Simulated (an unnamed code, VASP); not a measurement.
## SmS in two plane-wave programs

Aim: how closely do two programs agree when they are given the same cell, functional and k mesh? The cell comes out of the VASP series on this material, whose earlier steps may have relaxed, scaled or displaced it; both programs get it as it stands.

Calculated with the unnamed code; plane waves, with VASP 6.6.1 beside it; relaxation of cell and atoms at r2SCAN with rVV10, DFT+U.

In doubt: a part-filled 4f shell, where there is one, can sit in one of many states, so energies may not be the lowest and differences between runs may mislead; derivatives with an open 4f shell can jump between states, which bears on forces and vibrations.

## (1) Starting point

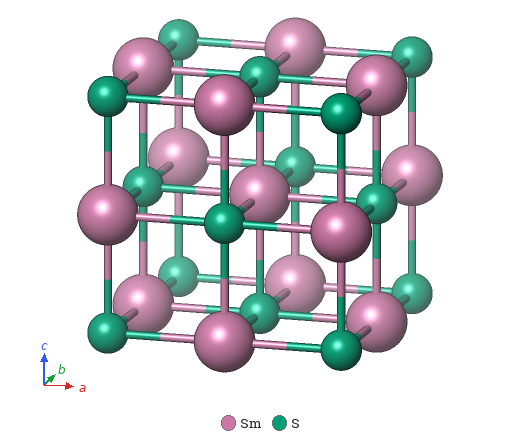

The cell as given, slightly off an axis (samarium pink, sulfur teal). This picture shows the conventional cell, with its axes. Some periodic images of atoms are drawn too.

## (2) VASP: relaxation of cell and atoms, r2SCAN with rVV10, DFT+U

The relaxed volume is the usual yardstick between codes: its relative difference is about their pressure difference at one cell divided by the bulk modulus.

Lines of VASP's logs that name or quote its potential files are left out.

INCAR reads:

```
SYSTEM = SmS
PREC = Accurate
ENCUT = 450
EDIFF = 1E-07
NELM = 150
ISMEAR = 0
SIGMA = 0.05
LREAL = .FALSE.
ALGO = Normal
METAGGA = R2SCAN
LUSE_VDW = .TRUE.
IVDW_NL = 2
BPARAM = 11.95
CPARAM = 0.0093
LASPH = .TRUE.
NBANDS = 21
ISPIN = 2
MAGMOM = 5 0
LDAU = .TRUE.
LDAUTYPE = 2
LDAUL = 3 -1
LDAUU = 6 0
LDAUJ = 0 0
LDAUPRINT = 1
LMAXMIX = 6
AMIX = 0.2
BMIX = 1E-04
AMIX_MAG = 0.8
BMIX_MAG = 1E-04
LORBIT = 11
LWAVE = .FALSE.
LCHARG = .FALSE.
KPAR = 4
IBRION = 2
NSW = 50
ISIF = 3
EDIFFG = -0.002
```

POSCAR reads:

```
SmS
1.0
    0.0000000000      2.9020919441      2.9020919441
    2.9020919441      0.0000000000      2.9020919441
    2.9020919441      2.9020919441      0.0000000000
Sm S
1 1
Direct
    0.5000000000      0.5000000000      0.5000000000
    0.0000000000      0.0000000000      0.0000000000
```

KPOINTS reads:

```
Automatic mesh
0
Gamma
10 10 10
0 0 0
```

PAW data sets: Sm and S (PBE family, release 64).

On the command line:

```
mpirun -np 4 vasp_std
```

Numbers of over 12 decimals in the logs are rounded to 6 here.

The log of the run:

```text
[banner, memory and clock lines left out]
running    4 mpi-ranks, on    1 nodes
 distrk:  each k-point on    1 cores,    4 groups
 distr:  one band on    1 cores,    1 groups

 POSCAR found type information on POSCAR SmS
 POSCAR found :  2 types and       2 ions
|                                                                             |
|               ----> ADVICE to this user running VASP <----                  |
|                                                                             |
|     You have switched on vdW-DFT.                                           |
|     This routine was written and supplied by Jiri Klimes. We recommend      |
|     that you carefully read and cite the following publications:            |
|       J. Klimes, D.R. Bowler, A. Michelides                                 |
|          J. Phys.: Cond Matt. 22 022201 (2010)                              |
|       J. Klimes, D.R. Bowler, A. Michelides                                 |
|          Phys. Rev. B. 83, 195131 (2011)                                    |
|     and references therein.                                                 |
|                                                                             |

|                                                                             |
|               ----> ADVICE to this user running VASP <----                  |
|                                                                             |
|     You enforced a specific xc type in the INCAR file but a different       |
|     [... a line on the potential file left out ...]
|     I HOPE YOU KNOW WHAT YOU ARE DOING!                                     |
|                                                                             |

 LDA part: xc-table for (None), standard interpolation
 POSCAR, INCAR and KPOINTS ok, starting setup
 FFT: planning ... GRIDC
 FFT: planning ... GRID_SOFT
 FFT: planning ... GRID
 WAVECAR not read
 entering main loop
       N       E                     dE             d eps       ncg     rms          rms(c)
Total rVV10 correction in eV:      0.5063456    23.5056282
Total rVV10 correction in eV:      0.5063456    23.5056282
Total rVV10 correction in eV:      0.5063456    23.5056282
Total rVV10 correction in eV:      0.5063456    23.5056282
DAV:   1     0.101313368329E+03    0.10131E+03   -0.75147E+03  5342   0.344E+03
DAV:   2    -0.258564383129E+02   -0.12717E+03   -0.11569E+03  5326   0.357E+02
DAV:   3    -0.431366926485E+02   -0.17280E+02   -0.16837E+02  6958   0.110E+02
DAV:   4    -0.452566668618E+02   -0.21200E+01   -0.20117E+01  7252   0.273E+01
DAV:   5    -0.454283817764E+02   -0.17171E+00   -0.16965E+00  6941   0.796E+00    0.854E+01
Total rVV10 correction in eV:      0.5035989    23.5056284
Total rVV10 correction in eV:      0.5035989    23.5056284
Total rVV10 correction in eV:      0.5035989    23.5056284
Total rVV10 correction in eV:      0.5035989    23.5056284
DAV:   6    -0.466377323718E+02   -0.12094E+01   -0.42916E+01  5038   0.113E+02    0.453E+01
Total rVV10 correction in eV:      0.5167720    23.5056290
Total rVV10 correction in eV:      0.5167720    23.5056290
Total rVV10 correction in eV:      0.5167720    23.5056290
Total rVV10 correction in eV:      0.5167720    23.5056290
DAV:   7    -0.454668379476E+02    0.11709E+01   -0.92666E+00  5571   0.793E+01    0.349E+01
Total rVV10 correction in eV:      0.5221460    23.5056289
Total rVV10 correction in eV:      0.5221460    23.5056289
Total rVV10 correction in eV:      0.5221460    23.5056289
Total rVV10 correction in eV:      0.5221460    23.5056289
DAV:   8    -0.457099966497E+02   -0.24316E+00   -0.13261E+00  7212   0.114E+01    0.227E+01
Total rVV10 correction in eV:      0.5333579    23.5056290
Total rVV10 correction in eV:      0.5333579    23.5056290
Total rVV10 correction in eV:      0.5333579    23.5056290
Total rVV10 correction in eV:      0.5333579    23.5056290
DAV:   9    -0.460591474833E+02   -0.34915E+00   -0.11016E+00  6780   0.172E+01    0.134E+01
Total rVV10 correction in eV:      0.5426877    23.5056290
Total rVV10 correction in eV:      0.5426877    23.5056290
Total rVV10 correction in eV:      0.5426877    23.5056290
Total rVV10 correction in eV:      0.5426877    23.5056290
DAV:  10    -0.461994619495E+02   -0.14031E+00   -0.50819E-01  6209   0.960E+00    0.882E+00
Total rVV10 correction in eV:      0.5486402    23.5056290
Total rVV10 correction in eV:      0.5486402    23.5056290
Total rVV10 correction in eV:      0.5486402    23.5056290
Total rVV10 correction in eV:      0.5486402    23.5056290
DAV:  11    -0.463516636545E+02   -0.15220E+00   -0.41540E-01  6759   0.107E+01    0.413E+00
Total rVV10 correction in eV:      0.5471047    23.5056290
[...]
Total rVV10 correction in eV:      0.5457016    23.5056290
Total rVV10 correction in eV:      0.5457016    23.5056290
Total rVV10 correction in eV:      0.5457016    23.5056290
DAV:   3    -0.463474727593E+02   -0.10962E-02   -0.10303E-03  7036   0.568E-01    0.317E-01
Total rVV10 correction in eV:      0.5455404    23.5056290
Total rVV10 correction in eV:      0.5455404    23.5056290
Total rVV10 correction in eV:      0.5455404    23.5056290
Total rVV10 correction in eV:      0.5455404    23.5056290
DAV:   4    -0.463474274958E+02    0.45264E-04   -0.99261E-04  5318   0.107E+00    0.781E-02
[...]
2 F= -.46347405E+02 E0= -.46344608E+02  d E =-.238796E-04  mag=     5.8265
 trial-energy change:   -0.000024  1 .order   -0.000011   -0.000055    0.000034
 step:   0.7754(harm=  0.6194)  dis= 0.00000  next Energy=   -46.347409 (dE=-0.275E-04)
 bond charge predicted
       N       E                     dE             d eps       ncg     rms          rms(c)
Total rVV10 correction in eV:      0.5454794    23.5056290
Total rVV10 correction in eV:      0.5454794    23.5056290
Total rVV10 correction in eV:      0.5454794    23.5056290
Total rVV10 correction in eV:      0.5454794    23.5056290
DAV:   1    -0.463475952880E+02   -0.19043E-03   -0.11813E-03  6011   0.592E-01    0.210E-01
Total rVV10 correction in eV:      0.5452487    23.5056290
Total rVV10 correction in eV:      0.5452487    23.5056290
Total rVV10 correction in eV:      0.5452487    23.5056290
Total rVV10 correction in eV:      0.5452487    23.5056290
DAV:   2    -0.463473443733E+02    0.25091E-03   -0.12708E-03  5353   0.106E+00    0.134E-01
Total rVV10 correction in eV:      0.5452598    23.5056290
Total rVV10 correction in eV:      0.5452598    23.5056290
Total rVV10 correction in eV:      0.5452598    23.5056290
Total rVV10 correction in eV:      0.5452598    23.5056290
DAV:   3    -0.463474096743E+02   -0.65301E-04   -0.53362E-05  7146   0.150E-01    0.712E-02
Total rVV10 correction in eV:      0.5452981    23.5056290
Total rVV10 correction in eV:      0.5452981    23.5056290
Total rVV10 correction in eV:      0.5452981    23.5056290
Total rVV10 correction in eV:      0.5452981    23.5056290
DAV:   4    -0.463474077199E+02    0.19544E-05   -0.55285E-05  5305   0.257E-01    0.164E-02
Total rVV10 correction in eV:      0.5452971    23.5056290
Total rVV10 correction in eV:      0.5452971    23.5056290
Total rVV10 correction in eV:      0.5452971    23.5056290
Total rVV10 correction in eV:      0.5452971    23.5056290
DAV:   5    -0.463474059255E+02    0.17944E-05   -0.85574E-06  7325   0.499E-02    0.102E-02
Total rVV10 correction in eV:      0.5452997    23.5056290
Total rVV10 correction in eV:      0.5452997    23.5056290
Total rVV10 correction in eV:      0.5452997    23.5056290
Total rVV10 correction in eV:      0.5452997    23.5056290
DAV:   6    -0.463474055374E+02    0.38803E-06   -0.18826E-06  6707   0.831E-03    0.101E-02
Total rVV10 correction in eV:      0.5453006    23.5056290
Total rVV10 correction in eV:      0.5453006    23.5056290
Total rVV10 correction in eV:      0.5453006    23.5056290
Total rVV10 correction in eV:      0.5453006    23.5056290
DAV:   7    -0.463474055423E+02   -0.48899E-08   -0.35237E-08  3418   0.213E-03
Total rVV10 correction in eV:      0.5453185    23.5056290
Total rVV10 correction in eV:      0.5453185    23.5056290
Total rVV10 correction in eV:      0.5453185    23.5056290
Total rVV10 correction in eV:      0.5453185    23.5056290
Total rVV10 correction in eV:      0.5453055    23.5056290
Total rVV10 correction in eV:      0.5453055    23.5056290
Total rVV10 correction in eV:      0.5453055    23.5056290
Total rVV10 correction in eV:      0.5453055    23.5056290
   3 F= -.46347406E+02 E0= -.46344613E+02  d E =-.244797E-04  mag=     5.8259
 curvature:  -0.26 expect dE=-0.275E-05 dE for cont linesearch -0.275E-05
 ZBRENT: interpolating
 opt :   0.5384  next Energy=   -46.347408 (dE=-0.274E-04)
 bond charge predicted
       N       E                     dE             d eps       ncg     rms          rms(c)
Total rVV10 correction in eV:      0.5453214    23.5056290
Total rVV10 correction in eV:      0.5453214    23.5056290
Total rVV10 correction in eV:      0.5453214    23.5056290
Total rVV10 correction in eV:      0.5453214    23.5056290
DAV:   1    -0.463476057822E+02   -0.20024E-03   -0.12661E-03  6036   0.605E-01    0.213E-01
Total rVV10 correction in eV:      0.5450845    23.5056290
Total rVV10 correction in eV:      0.5450845    23.5056290
Total rVV10 correction in eV:      0.5450845    23.5056290
Total rVV10 correction in eV:      0.5450845    23.5056290
DAV:   2    -0.463473334342E+02    0.27235E-03   -0.13628E-03  5335   0.110E+00    0.141E-01
Total rVV10 correction in eV:      0.5450967    23.5056290
Total rVV10 correction in eV:      0.5450967    23.5056290
Total rVV10 correction in eV:      0.5450967    23.5056290
Total rVV10 correction in eV:      0.5450967    23.5056290
DAV:   3    -0.463474055633E+02   -0.72129E-04   -0.58900E-05  7153   0.155E-01    0.778E-02
Total rVV10 correction in eV:      0.5451370    23.5056290
Total rVV10 correction in eV:      0.5451370    23.5056290
Total rVV10 correction in eV:      0.5451370    23.5056290
Total rVV10 correction in eV:      0.5451370    23.5056290
DAV:   4    -0.463474043749E+02    0.11884E-05   -0.59720E-05  5305   0.268E-01    0.202E-02
Total rVV10 correction in eV:      0.5451374    23.5056290
Total rVV10 correction in eV:      0.5451374    23.5056290
Total rVV10 correction in eV:      0.5451374    23.5056290
Total rVV10 correction in eV:      0.5451374    23.5056290
DAV:   5    -0.463474027065E+02    0.16684E-05   -0.98293E-06  7363   0.541E-02    0.138E-02
Total rVV10 correction in eV:      0.5451406    23.5056290
Total rVV10 correction in eV:      0.5451406    23.5056290
Total rVV10 correction in eV:      0.5451406    23.5056290
Total rVV10 correction in eV:      0.5451406    23.5056290
DAV:   6    -0.463474023723E+02    0.33418E-06   -0.21909E-06  6396   0.807E-03    0.138E-02
Total rVV10 correction in eV:      0.5451427    23.5056290
Total rVV10 correction in eV:      0.5451427    23.5056290
Total rVV10 correction in eV:      0.5451427    23.5056290
Total rVV10 correction in eV:      0.5451427    23.5056290
DAV:   7    -0.463474023958E+02   -0.23531E-07   -0.15580E-07  4124   0.357E-03
Total rVV10 correction in eV:      0.5451623    23.5056290
Total rVV10 correction in eV:      0.5451623    23.5056290
Total rVV10 correction in eV:      0.5451623    23.5056290
Total rVV10 correction in eV:      0.5451623    23.5056290
Total rVV10 correction in eV:      0.5451532    23.5056290
Total rVV10 correction in eV:      0.5451532    23.5056290
Total rVV10 correction in eV:      0.5451532    23.5056290
Total rVV10 correction in eV:      0.5451532    23.5056290
   4 F= -.46347402E+02 E0= -.46344616E+02  d E =-.213332E-04  mag=     5.8254
 curvature:  -0.27 expect dE=-0.642E-08 dE for cont linesearch -0.642E-08
 trial: gam= 0.00000 g(F)=  0.140E-58 g(S)=  0.238E-07 ort =-0.115E-05 (trialstep = 0.908E+00)
 search vector abs. value=  0.239E-07
 reached required accuracy - stopping structural energy minimisation
```

(Continued in part 2 of 3.)

[Lines on the potential files, build, host, timing and source positions are cut from VASP's logs without a mark.]

[Logs are printed without paths, hosts, clocks, repeated set-up lines and the standing remarks that a program may print on its own settings, such as how far it seeks lower states.]

[Hosts, paths, dates, database ids (printed as entryN), source tags and the programs' standing remarks are cut or masked in the printed files.]
